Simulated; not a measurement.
**Single-point calculation, with input and output: AgSi31 (part 1 of 2)**

System: AgSi31 (defect cell, 32 atoms in the cell).
Method: DFT, r2SCAN, plane waves, PAW, spin-polarised.

The structure derives from a Materials Project entry.

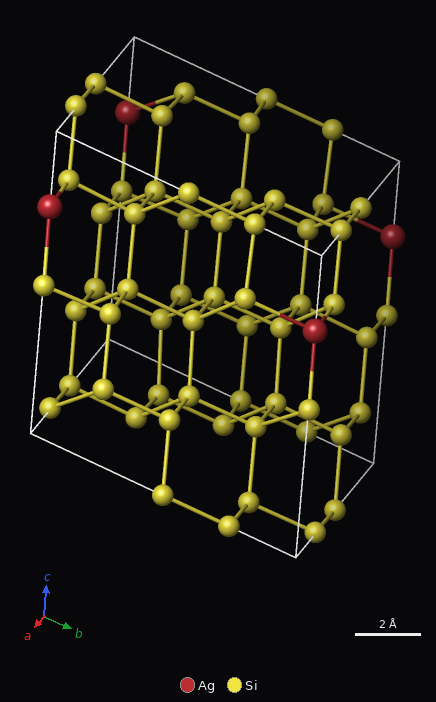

*The structure as given in the input (ball-and-stick view of the cell of the calculation, seen slightly off an axis).*

Near neighbours in the crystal (not all of them lie inside the picture): Ag has 4 Si at 2.46 Å; Si has 4 Si at 2.32 to 2.37 Å; Si has 1 Ag at 2.46 Å and 3 Si at 2.32 to 2.36 Å.

The input
```yaml
crystal:
  lattice:
    - [-5.44370238, 5.44370238, -5.44370238]
    - [-5.44370238, -5.44370238, 5.44370238]
    - [5.44370238, 5.44370238, 5.44370238]
  atoms:
    - { symbol: Ag, position: [-0.0005378241, -0.0007328439, 0.7496619558], spin: 0.2 }
    - { symbol: Si, position: [0.7517004713, 0.246908459, 0.751072543] }
    - { symbol: Si, position: [0.744652844, -0.001802423, 0.0036227017] }
    - { symbol: Si, position: [0.4992154817, 0.4996219962, 0.7496398117] }
    - { symbol: Si, position: [0.5010791816, 0.2517971547, -0.0007107833] }
    - { symbol: Si, position: [0.4992163177, -0.0004827683, 0.2497963851] }
    - { symbol: Si, position: [0.2451294013, 0.7506314403, 0.7482224127] }
    - { symbol: Si, position: [0.2541227996, 0.5084881414, 0.0032167802] }
    - { symbol: Si, position: [0.2467567645, 0.2484506582, 0.2444693121] }
    - { symbol: Si, position: [0.2545161557, 0.0007736712, 0.4964453477] }
    - { symbol: Si, position: [-0.0034896687, 0.7470456934, -0.0008413913] }
    - { symbol: Si, position: [-0.0008861829, 0.4993528379, 0.2494372974] }
    - { symbol: Si, position: [0.001943741, 0.2518793175, 0.4999622203] }
    - { symbol: Si, position: [0.7531787946, 0.7519655846, 0.2547257811] }
    - { symbol: Si, position: [0.7437432921, 0.4904635231, 0.4954805113] }
    - { symbol: Si, position: [0.4972465914, 0.7472226676, 0.5000553763] }
    - { symbol: Si, position: [0.0092721824, 0.0048788701, 0.4943513639], spin: 0.2 }
    - { symbol: Si, position: [0.7493058793, 0.2444880874, 0.4992768791] }
    - { symbol: Si, position: [0.7387930958, -0.0058438874, 0.7544321654], spin: 0.2 }
    - { symbol: Si, position: [0.4971316654, 0.4968358046, 0.498141881] }
    - { symbol: Si, position: [0.5012955381, 0.2502438591, 0.7491427461] }
    - { symbol: Si, position: [0.4946477532, -8.40604e-05, 5.83834e-05] }
    - { symbol: Si, position: [0.2473559347, 0.7493361347, 0.4985219662] }
    - { symbol: Si, position: [0.2504196244, 0.5022523534, 0.7502734635] }
    - { symbol: Si, position: [0.2597248364, 0.2652037405, 0.004816934], spin: 0.2 }
    - { symbol: Si, position: [0.2489972245, -0.0009629451, 0.2446568748] }
    - { symbol: Si, position: [-0.0113667034, 0.7336228352, 0.74447304], spin: 0.2 }
    - { symbol: Si, position: [0.0003253794, 0.4988137031, 0.0006098742] }
    - { symbol: Si, position: [-0.0017428866, 0.2494899705, 0.2479119947] }
    - { symbol: Si, position: [0.7480949413, 0.7488724754, 0.001153895] }
    - { symbol: Si, position: [0.7509114536, 0.5000468366, 0.2513462335] }
    - { symbol: Si, position: [0.5038588502, 0.7545271053, 0.2547497937] }
  host:
    lattice:
      - [0.0, 2.72185119, 2.72185119]
      - [2.72185119, 0.0, 2.72185119]
      - [2.72185119, 2.72185119, 0.0]
    atoms:
      - { symbol: Si, position: [0.75, 0.75, 0.75] }
      - { symbol: Si, position: [0.5, 0.5, 0.5] }
basis:
  ecutwfc: 500
  xc_grid: 3
kpoints:
  mp_grid: { grid: [1, 1, 1], shift: [0.5, 0.5, 0.5] }
hamiltonian:
  xc: r2scan
scf:
  occupations: { method: gaussian, width: 0.01 }
  initial_density: { chi_scale: 0.0 }
output:
  forces: true
  eigenvalues: true
magnetization:
  spin_polarized: true
```

Machine: 8 threads of AMD EPYC (Zen 3), 189 GiB of memory available, shared host.

Launch command:
```bash
dft run input.yaml --threads 8 --pin off --max-ram 20480MiB --backend cpu --events-out ev --progress --plain --runs-dir out
```

Log
```
Engine: dft, x86_64-unknown-linux-gnu
Pseudopotentials: kind: paw
Pseudopotential: Ag, paw, valence charge 19, recommended cutoff 500 eV (meta_gga), Ag.paw
Pseudopotential: Si, paw, valence charge 4, recommended cutoff 500 eV (meta_gga), Si.paw
Functional definition: r2SCAN
  parameter k0 = 0.174
  parameter k1 = 0.065
  parameter a1 = 4.9479
  exchange = r2scan_x(k0 = k0, k1 = k1, a1 = a1)
  correlation = r2scan_c
Crystal: 32 atoms, lattice volume = 645.272 Å³
Basis set: ecut = 500 eV, 16415 PW (Γ), exchange–correlation on 216×216×216 points (27 copies of the dense FFT grid, shifted against one another)
Bands: 104, of which v1, the nominal top of the filled ones, is band 72 counted from 1 (71 counted from 0)
Symmetry: 1 space group operations
Space group: P1 (ITA 1), of the structure as read, at distance tolerance 8.6e-5 Å
Magnetic group: BNS 1.1 (UNI 1), of the structure as read, at distance tolerance 8.6e-5 Å
k-points: 1
Non-local potential: Ag, projectors of the file, l = 0: 3, l = 1: 2, l = 2: 2, l = 3: 1
Non-local potential: Si, projectors of the file, l = 0: 2, l = 1: 2, l = 2: 2
PAW form: soft (Blöchl's): semilocal exchange-correlation on the pseudo side does not see the compensation charge
PAW frozen core: Ag, regenerated for the run's functional (the file was generated under x = pbe(κ = 0.804, μ = 0.2195149727645171), c = pbe(β = 0.06672455060314922))
PAW frozen core: Si, regenerated for the run's functional (the file was generated under x = pbe(κ = 0.804, μ = 0.2195149727645171), c = pbe(β = 0.06672455060314922))
PAW one-centre angular grid: Ag, 590 points (default); XC on 160 Gauss nodes
PAW one-centre angular grid: Si, 302 points (default); XC on 160 Gauss nodes
Initial density: superposition of atomic densities (chi_scale 0, normalization cell)
Starting moments: Σ|m| = 1 μB on 5 of 32 sites
Initial wavefunctions: pseudopotential atomic-orbital guess
Functional: x = r2scan, c = r2scan; τ floored in thin density (d = 2e-4 eV/Å³)
```

Cost: the run behind this (32 atoms in its input) took 44 s (wall time) on 8 threads of AMD EPYC (Zen 3). The machine was shared with other jobs. The program was a development build.
